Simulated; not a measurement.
# Infrared spectrum of LiCNO from first principles

LiCNO (space group R3m, No. 160), a = 3.236 Å and c = 14.249 Å. The modes were computed with PBEsol by linear response (a plane-wave cutoff of 420 eV and 9 × 9 × 9 k-points), at the computed lattice constants. Each line is drawn with a width of 10 cm⁻¹, chosen for the plot; the lines are those of transverse modes, and the longitudinal ones of polar modes lie higher.

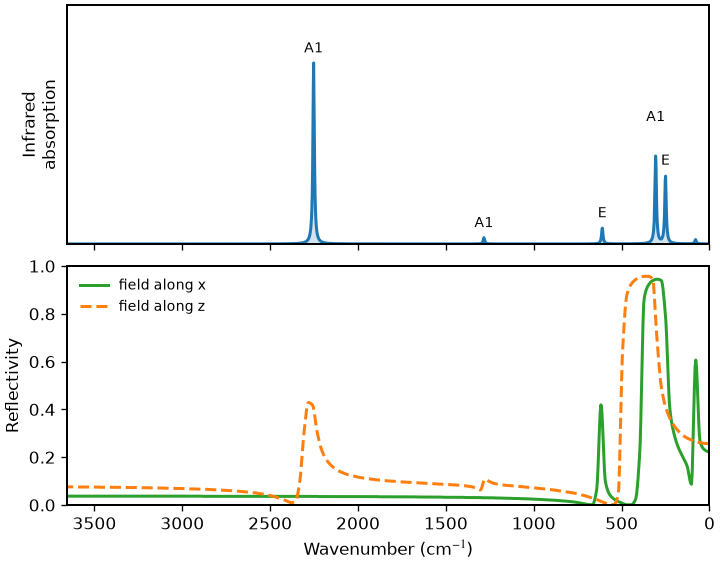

Of the 12 modes at the zone centre three are acoustic. The other 9 lie at six frequencies. In the infrared spectrum the A1 mode at 2252.5 cm⁻¹ stands out. With the field along x more than 80 % of the light is reflected from about 250 to 375 cm⁻¹: the reststrahlen band. The reflectivity treats each mode as an oscillator whose damping is assumed to be 2 % of its frequency.

Whether LiCNO takes this structure at room conditions isn't tested here.

Cost of the run (DFPT phonons, PBEsol, LiCNO, 4 atoms, k-mesh 9×9×9, cutoff 420 eV): 83 s of wall time on 2 threads of Arm Neoverse V2, shared host.
